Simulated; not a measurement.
**Run report: Cm³⁺, atomic calculation**

The curium ion Cm³⁺ in the configuration [Rn] 5f7 (high spin). Computed at this level: scalar-relativistic Kohn-Sham, BLYP, spin-polarised, spherical densities, point nucleus (the in-house radial solver).

## The input
```
Z 96
configuration [Rn] 5f7
relativity scalar-relativistic
functional b88,lyp
spin polarised
nucleus point
c 137.035999084
```

Energies in input and log are in hartree, lengths in bohr.

## The program's output
```
1s      1   1.0000       -4741.38896511
2s      1   1.0000        -902.03633485
2p      1   3.0000        -736.83290054
3s      1   1.0000        -231.59904032
3p      1   3.0000        -186.25245373
3d      1   5.0000        -149.71294751
4s      1   1.0000         -61.20960534
4p      1   3.0000         -46.43710457
4d      1   5.0000         -32.54547050
4f      1   7.0000         -18.14878972
5s      1   1.0000         -14.65827508
5p      1   3.0000         -10.00757276
5d      1   5.0000          -5.37269832
5f      1   7.0000          -1.17425714
6s      1   1.0000          -2.98820274
6p      1   3.0000          -1.85560455
1s      2   1.0000       -4741.38906803
2s      2   1.0000        -902.03547717
2p      2   3.0000        -736.83203672
3s      2   1.0000        -231.56829693
3p      2   3.0000        -186.22004651
3d      2   5.0000        -149.68751001
4s      2   1.0000         -61.18952822
4p      2   3.0000         -46.42045176
4d      2   5.0000         -32.52699466
4f      2   7.0000         -18.11925893
5s      2   1.0000         -14.56108191
5p      2   3.0000          -9.88160322
5d      2   5.0000          -5.22305684
5f      2   0.0000          -1.02885571
6s      2   1.0000          -2.85235061
6p      2   3.0000          -1.75637373
Etot -31225.832348874337
Ekin 37517.53934772375
Encl -79682.49660177561
Eh 11450.090072772105
Exc -510.96516759458694
err 8.541599139425689e-09
it 15
```

## Orbitals

```
orbital  occupation  energy (eV)  ⟨r⟩ (bohr)  outer maximum (bohr)
1s down           1    −129019.8     0.01277               0.00749
  1s up           1    −129019.8     0.01277               0.00749
  2s up           1     −24545.7     0.05362                0.0451
2s down           1     −24545.6     0.05362                0.0451
  2p up           3     −20050.2     0.05065                0.0391
2p down           3     −20050.2     0.05065                0.0391
  3s up           1      −6302.1      0.1385                 0.128
3s down           1      −6301.3      0.1385                 0.128
  3p up           3      −5068.2      0.1439                 0.132
3p down           3      −5067.3      0.1439                 0.132
  3d up           5      −4073.9      0.1312                 0.108
3d down           5      −4073.2      0.1312                 0.108
  4s up           1      −1665.6      0.2986                 0.285
4s down           1      −1665.1      0.2986                 0.285
  4p up           3      −1263.6      0.3238                 0.307
4p down           3      −1263.2      0.3238                 0.307
  4d up           5     −885.607      0.3351                 0.309
4d down           5     −885.105      0.3351                 0.309
  4f up           7     −493.854      0.3276                 0.266
4f down           7     −493.050      0.3275                 0.266
  5s up           1     −398.872      0.6134                 0.585
5s down           1     −396.227      0.6118                 0.584
  5p up           3     −272.320      0.6934                 0.653
5p down           3     −268.892      0.6912                 0.651
  5d up           5     −146.199      0.8058                 0.732
5d down           5     −142.127      0.8035                 0.730
  6s up           1      −81.313       1.334                  1.23
6s down           1      −77.616       1.348                  1.23
  6p up           3      −50.494       1.643                  1.47
6p down           3      −47.793       1.675                  1.49
  5f up           7      −31.953       1.190                 0.918
5f down           0      −27.997       1.229                 0.918
```

## Slater integrals of the outer shells (hartree)

```csv
integral,value
"F0(5f,5f)",0.7652
"F2(5f,5f)",0.3801
"F4(5f,5f)",0.2478
"F6(5f,5f)",0.1817
"F0(5f,6p)",0.6157
"F2(5f,6p)",0.2755
"G2(5f,6p)",0.1827
"G4(5f,6p)",0.1351
```

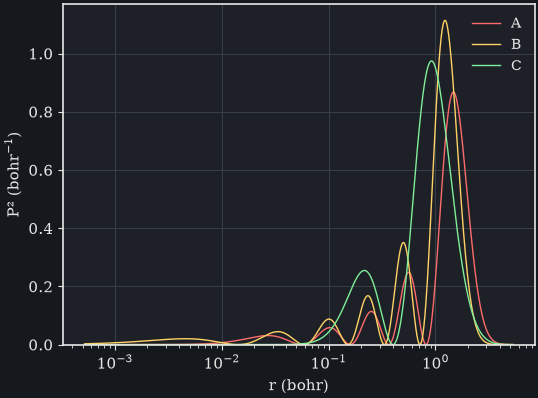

Fig. 1: The radial probability densities P² of 6s up, 6p up and 5f up. A is 6p up; B is 6s up; C is 5f up. 5f up: outer maximum at 0.918 bohr, ⟨r⟩ = 1.19 bohr, 1 node, eigenvalue −32.0 eV; 6s up: outer maximum at 1.23 bohr, ⟨r⟩ = 1.33 bohr, 5 nodes, eigenvalue −81.3 eV; 6p up: outer maximum at 1.47 bohr, ⟨r⟩ = 1.64 bohr, 4 nodes, eigenvalue −50.5 eV.

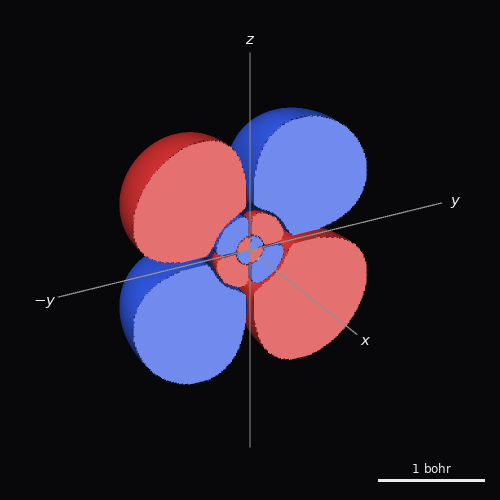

Fig. 2: One occupied orbital of up spin is shown. The surface of constant |ψ| that holds about 95 % of the electron is drawn, blue where ψ is positive and red where it is negative, with the half in front of the yz plane cut away and the cut face painted. The radial function comes from the spherical calculation and is multiplied by a real spherical harmonic; the overall sign is chosen so that the largest lobe of P(r) is positive; at the scalar-relativistic level it is the large component. It is 5d(yz) of up spin. It has the nodal planes xy and xz and 2 radial nodes, at r = 0.147 and 0.398 bohr. The outermost maximum of P² lies at 0.732 bohr, ⟨r⟩ = 0.806 bohr, 90 % of the charge lies within 1.17 bohr, and the eigenvalue is −146.2 eV, with 5 electrons in the shell for this spin.

## Results in brief

```
                       quantity                      value
                        outcome                  converged
                   total energy        −31225.8323 hartree
                 kinetic energy         37517.5393 hartree
        electron–nucleus energy        −79682.4966 hartree
                 Hartree energy         11450.0901 hartree
    exchange–correlation energy        −510.965168 hartree
radius at density 0.001 e/bohr³                  3.45 bohr
                 SCF iterations                         15
                       hardware  1 CPU thread, shared host
```

The run behind this took 0.48 s of wall time on one thread (processor not recorded).
